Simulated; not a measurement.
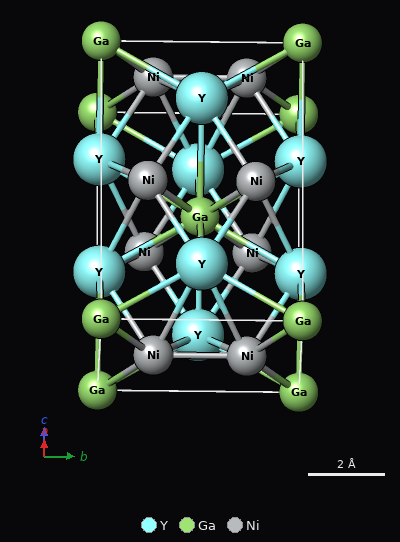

*The structure as given in the input (ball-and-stick view of the cell 2 times as large as that of the calculation, set on its symmetry axes, seen at an oblique angle). An atom can appear more than once, as a periodic image.*

# Single-point calculation of Y₂GaNi₂

Y₂GaNi₂ (5 atoms in the cell), computed with DFT PBEsol, scalar-relativistic, plane waves, PAW, no spin polarisation.

The structure derives from a Materials Project entry.

**The input**
```yaml
crystal:
  lattice:
    - [4.17116936, 0.0, 0.0]
    - [0.0, 5.33088234, 0.0]
    - [-2.08558468, -2.66544117, 4.12434875]
  atoms:
    - { symbol: "Y", position: [0.20212652, 0.70212652, 0.40425304] }
    - { symbol: "Y", position: [0.79787348, 0.29787348, 0.59574696] }
    - { symbol: Ga, position: [0.0, 0.0, 0.0] }
    - { symbol: Ni, position: [0.5, 0.26759145, 0.0] }
    - { symbol: Ni, position: [0.5, 0.73240855, 0.0] }
basis:
  ecutwfc: 420
  fft_grid_basis: typed
kpoints:
  mp_grid: { grid: [10, 10, 10] }
hamiltonian:
  xc: pbesol
  pseudopotentials: { kind: paw }
scf:
  occupations: { method: gaussian, width: 0.05 }
output:
  forces: true
  stress: true
  eigenvalues: true
  bader: true
  write_density: true
  volumetric_format: npy
```

Machine: 2 threads of Arm Neoverse N1, 98 GiB of memory available, shared host.

Run as:
```bash
dft run input.yaml --threads 2 --pin off --max-ram 4096MiB --backend cpu --events-out ev --progress --plain --runs-dir out
```

**The program's output**
```
Engine: dft, aarch64-unknown-linux-gnu
Pseudopotentials: kind: paw
Pseudopotential: Y, paw, valence charge 11, recommended cutoff 420 eV (normal), Y.paw
Pseudopotential: Ga, paw, valence charge 13, recommended cutoff 420 eV (normal), Ga.paw
Pseudopotential: Ni, paw, valence charge 18, recommended cutoff 420 eV (normal), Ni.paw
Functional definition: PBEsol
  exchange = pbesol_x
  correlation = pbesol_c
Crystal: 5 atoms, lattice volume = 91.709 Å³
Basis set: ecut = 420 eV, 1799 PW (Γ), exchange–correlation on 60×72×72 points (8 copies of the dense FFT grid, shifted against one another)
Bands: 43, of which v1, the nominal top of the filled ones, is band 36 counted from 1 (35 counted from 0)
Symmetry: 8 space group operations
Space group: Immm (ITA 71), of the structure as read, at distance tolerance 4.5e-5 Å
k-points: 171 of 1000
Non-local potential: Y, projectors of the file, l = 0: 3, l = 1: 2, l = 2: 2, l = 3: 1
Non-local potential: Ga, projectors of the file, l = 0: 2, l = 1: 2, l = 2: 3, l = 3: 1
Non-local potential: Ni, projectors of the file, l = 0: 3, l = 1: 2, l = 2: 3, l = 3: 1
PAW form: soft (Blöchl's): semilocal exchange-correlation on the pseudo side does not see the compensation charge
PAW frozen core: Y, regenerated for the run's functional, and the local potential with it (the file was generated under x = pbe(κ = 0.804, μ = 0.2195149727645171), c = pbe(β = 0.06672455060314922))
PAW frozen core: Ga, regenerated for the run's functional, and the local potential with it (the file was generated under x = pbe(κ = 0.804, μ = 0.2195149727645171), c = pbe(β = 0.06672455060314922))
PAW frozen core: Ni, regenerated for the run's functional, and the local potential with it (the file was generated under x = pbe(κ = 0.804, μ = 0.2195149727645171), c = pbe(β = 0.06672455060314922))
PAW one-centre angular grid: Y, 590 points (default); XC on 64 Gauss nodes
PAW one-centre angular grid: Ga, 590 points (default); XC on 64 Gauss nodes
PAW one-centre angular grid: Ni, 590 points (default); XC on 64 Gauss nodes
Initial density: superposition of atomic densities (neutral atoms: chi_scale 0, normalization atom), corrected by the library's trained network
Initial wavefunctions: pseudopotential atomic-orbital guess
Functional: x = pbesol(κ = 0.804, μ = 0.12345679012345678), c = pbesol(β = 0.046)
SCF iter   1: F=—  HF=-22946.204796 eV  |F-HF|=—  |Δ(HF+E_count)|=         —  Δρ=1.72e-2  dr2=1.77e-1  ethr=1.77e-3  ⟨swp⟩=6.2  Hψ=26321  notcnv=0
preconditioner: auto → Kerker (q_TF=auto, 2.614 Å⁻¹)  [metal: Δε(μ)=0.005 eV  Ē_g=11.468 eV  σ=0.050 eV  W_gap=0.05  n_scr=28 (ndim 8)  ℏωp=27.7 eV  f_vac=0.000  D(μ)=3.78/eV (n_scr^D=28)]
SCF iter   2: F=—  HF=-22946.189557 eV  |F-HF|=—  |Δ(HF+E_count)|=   1.52e-2  Δρ=4.56e-3  dr2=1.47e-2  ethr=2.50e-4  ⟨swp⟩=2.0  Hψ=9586  notcnv=0  defer=391
SCF iter   3: F=—  HF=-22946.188224 eV  |F-HF|=—  |Δ(HF+E_count)|=   1.33e-3  Δρ=1.08e-3  dr2=1.27e-3  ethr=2.07e-5  ⟨swp⟩=1.4  Hψ=7299  notcnv=0  defer=391
SCF iter   4: F=—  HF=-22946.188031 eV  |F-HF|=—  |Δ(HF+E_count)|=   1.94e-4  Δρ=4.03e-4  dr2=1.47e-4  ethr=1.78e-6  ⟨swp⟩=2.0  Hψ=11201  notcnv=0  defer=391
SCF iter   5: F=—  HF=-22946.187956 eV  |F-HF|=—  |Δ(HF+E_count)|=   7.50e-5  Δρ=2.03e-4  dr2=3.86e-5  ethr=2.08e-7  ⟨swp⟩=2.0  Hψ=10934  notcnv=0  defer=391
SCF iter   6: F=—  HF=-22946.187944 eV  |F-HF|=—  |Δ(HF+E_count)|=   1.19e-5  Δρ=5.14e-5  dr2=2.82e-6  ethr=5.44e-8  ⟨swp⟩=2.0  Hψ=8708  notcnv=0  defer=391
SCF iter   7: F=—  HF=-22946.187943 eV  |F-HF|=—  |Δ(HF+E_count)|=   7.86e-7  Δρ=1.45e-5  dr2=2.07e-7  ethr=3.97e-9  ⟨swp⟩=2.0  Hψ=11074  notcnv=0  defer=391
SCF iter   8: F=-22946.187943 eV  HF=-22946.187943 eV  |F-HF|=2.66e-9  |Δ(HF+E_count)|=   1.78e-8  Δρ=3.37e-6  dr2=7.88e-9  ethr=1.41e-10  ⟨swp⟩=7.9  Hψ=28574  notcnv=0
SCF 1 converged in 8 iterations: F = -22946.187943 eV  dr2 = 7.88e-9
  greatest PAW one-centre occupation: 1.001 electrons in one spin orbital (limit 2), on the Ni atom at site 4 (counted from 0), in its partial waves of l = 1
```

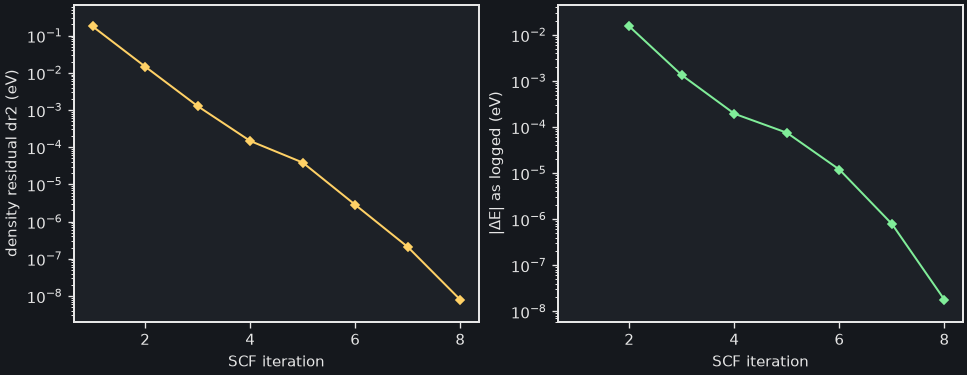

*Convergence of the self-consistent field: density residual dr2 and size of the energy change against the SCF iteration.*

The residual falls at every step.

```
SCF converged after 8 iterations
Free energy (F): -22946.187943 eV
Harris-Foulkes:  -22946.187943 eV  (|F-HF|=2.66e-9)
Internal energy: -22946.182375 eV  (E = F + TS)
E sigma→0 (E₀):  -22946.185159 eV
Entropy (-TS):   -0.005568 eV (-1.114 meV/atom)
Fermi energy:    13.100341 eV
--- Per-component energies (eV) ---
  E_band       = -887.759846
  E_kinetic    = 1298.857274
  E_local      = -12064.663766  (includes V_loc(G=0)·N_el)
  E_nonlocal   = 1802.917402
  E_hartree    = 5162.220124
  E_xc         = -583.434809
  E_vxc        = -676.416591  (∫ρ·V_xc dr)
  E_paw        = -10688.764350  (= ΣΔE_a)
  E_vpaw       = -1572.892052  (= ΣTr[D̂ρ^β])
  E_aug_tail   = 0.000894  (compensation charges beyond the density's cutoff)
  E_ewald      = -7874.870246
  E_core_change = 1.555101  (= ΣΔE_core)
  E_smearing   = -0.005568  (= −TS)
  E_closure    = 0.000000  (closes the sum)
  Σ components = -22946.187943   (vs F -22946.187943, Δ=0.00e0)
--- Forces (eV/Å), atoms counted from 1 ---
  atom   1  Y      0.00000000     0.00000000    -0.00924874
  atom   2  Y     -0.00000000    -0.00000000     0.00924874
  atom   3  Ga    -0.00000000     0.00000000     0.00000000
  atom   4  Ni     0.00000000     0.00568245     0.00000000
  atom   5  Ni    -0.00000000    -0.00568245     0.00000000
  max |Σ_I F_I| component: 8.68e-30 eV/Å
--- Stress (GPa, compression-positive) ---
       -2.610614       0.000000       0.000000
        0.000000      -2.710865       0.000000
        0.000000       0.000000      -2.423405
  P = ⅓ Tr σ = -2.5816 GPa (-25.816 kbar)
--- Band table (eV; the first three rows and the last of 171) ---
  k-point 0: bands = ["-89.6414", "-89.6346", "-50.2333", "-50.1896", "-50.1829", "-50.1773", "-50.1704", "-50.1602", "-29.1403", "-29.0453", "-9.4464", "-9.3143", "-9.2164", "-9.0562", "-9.0280", "-9.0066", "-1.1758", "-1.1585", "-1.1530", "-1.1402", "-1.1309", "4.8191", "9.3912", "9.9867", "10.3234", "10.4659", "10.4871", "11.2922", "11.3988", "11.4661", "11.9191", "12.0134", "12.0273", "12.3185", "12.4623", "13.2505", "13.3142", "13.3736", "13.6129", "15.0149", "16.5508", "17.2397", "17.8216"]
  k-point 1: bands = ["-89.6414", "-89.6346", "-50.2333", "-50.1896", "-50.1828", "-50.1773", "-50.1704", "-50.1602", "-29.1383", "-29.0471", "-9.4513", "-9.3188", "-9.2202", "-9.0554", "-9.0240", "-9.0026", "-1.1759", "-1.1592", "-1.1529", "-1.1406", "-1.1319", "4.9127", "9.4531", "9.8321", "10.3301", "10.4482", "10.4581", "11.2339", "11.3729", "11.3974", "11.9286", "12.0071", "12.0263", "12.1696", "12.7385", "13.0958", "13.2651", "13.4559", "13.9856", "14.9846", "16.4852", "17.2305", "17.5318"]
  k-point 2: bands = ["-89.6414", "-89.6346", "-50.2333", "-50.1896", "-50.1828", "-50.1773", "-50.1704", "-50.1602", "-29.1326", "-29.0524", "-9.4637", "-9.3347", "-9.2293", "-9.0486", "-9.0139", "-8.9927", "-1.1762", "-1.1609", "-1.1525", "-1.1417", "-1.1344", "5.1718", "9.5363", "9.6213", "10.2839", "10.3816", "10.4195", "11.1375", "11.2472", "11.3137", "11.6190", "11.9458", "12.0234", "12.2190", "12.5518", "13.3139", "13.6099", "13.8172", "14.5656", "14.9016", "16.3411", "16.8479", "17.1954"]
  k-point 170: bands = ["-89.6406", "-89.6355", "-50.2209", "-50.1885", "-50.1839", "-50.1763", "-50.1727", "-50.1717", "-29.1025", "-29.0759", "-9.4436", "-9.4278", "-9.3312", "-9.0362", "-8.9962", "-8.9835", "-1.1700", "-1.1679", "-1.1631", "-1.1458", "-1.1171", "6.7707", "8.8459", "9.9612", "10.2552", "10.6894", "10.7936", "11.0209", "11.0470", "11.1232", "11.3912", "11.3962", "11.4603", "11.5532", "12.0285", "13.3681", "13.6594", "13.7219", "14.3569", "15.5407", "16.1786", "16.9019", "16.9183"]
--- Bader charges: 5 sites ---
  site symbol  charge [e]  shift [e]
     0      Y      1.3762     0.0000
     1      Y      1.3762     0.0000
     2     Ga     -0.6665     0.0009
     3     Ni     -1.0430     0.0005
     4     Ni     -1.0430     0.0005
  estimated error of the sums over rays = 8.8e-4 e
```

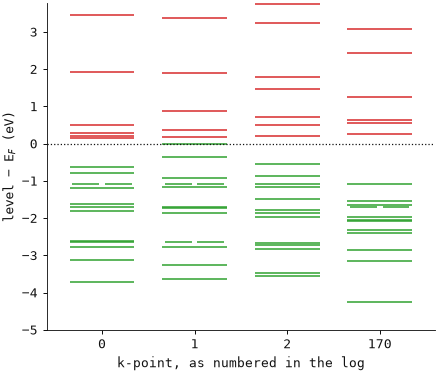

*Kohn–Sham levels near the Fermi level (dotted) at the few k-points that the log prints; levels within 0.02 eV of each other stand side by side.*

The system is metallic on the full mesh.

**Summary**

```json
{"quantity": "outcome", "value": "converged"}
{"quantity": "space group (tolerance 0.01 Å)", "value": "Immm (71)"}
{"quantity": "electrons treated", "value": "71"}
{"quantity": "free energy", "value": "−22946.1879 eV"}
{"quantity": "Fermi energy", "value": "13.100 eV"}
{"quantity": "gap on the k-point mesh", "value": "none (metallic)"}
{"quantity": "pressure", "value": "−2.58 GPa"}
{"quantity": "largest force (length of the vector)", "value": "0.009 eV/Å"}
{"quantity": "wall time", "value": "66 s (CPU time 2.1 min)"}
{"quantity": "peak memory", "value": "0.71 GiB"}
```

The run has no spin polarisation, so a magnetic state may lie lower.
